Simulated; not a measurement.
# Neighbours in CdS, shell by shell

Hawleyite (CdS) (space group F4̄3m, No. 216), with a = 5.769 Å. The picture shows the structure after relaxing cell and atoms with PBEsol with D3(BJ) dispersion.

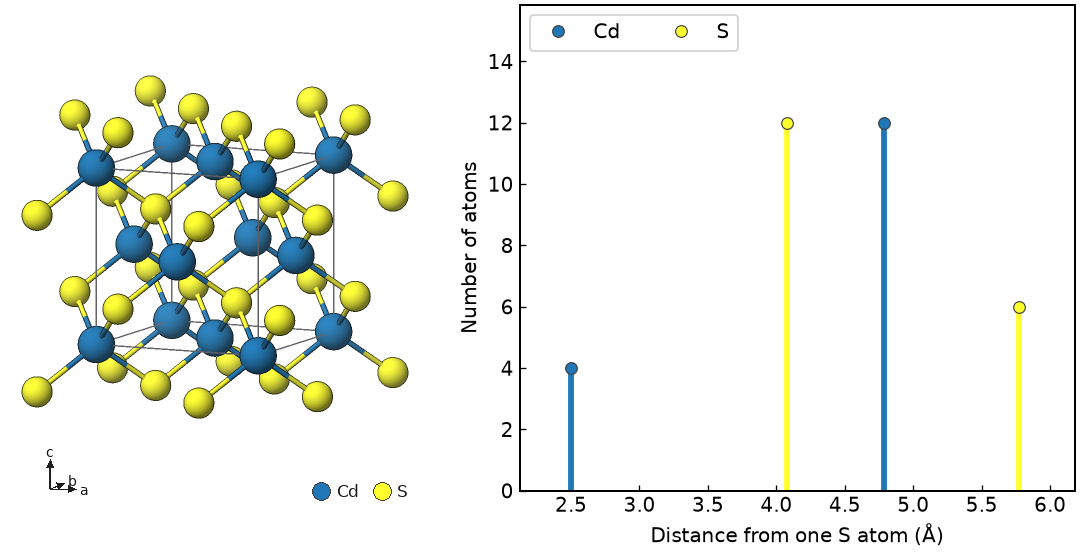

Counting outward from one S, the atoms come in shells: 4 Cd at 2.50 Å, 12 S at 4.08 Å, 12 Cd at 4.78 Å and 6 S at 5.77 Å. A pair distribution function has its peaks at these distances, each broadened by the atoms' motion. The nearest other S atoms lie 4.08 Å away, 1.63 times as far as the first shell.

| distance (Å) | element | atoms |
| --- | --- | --- |
| 2.498 | Cd | 4 |
| 4.079 | S | 12 |
| 4.783 | Cd | 12 |
| 5.769 | S | 6 |

Run time: 3.9 s on 4 threads of Arm Neoverse V1, shared host (cell relaxation, PBEsol+D3(BJ), CdS, 2 atoms, k-mesh 8×8×8, cutoff 420 eV).
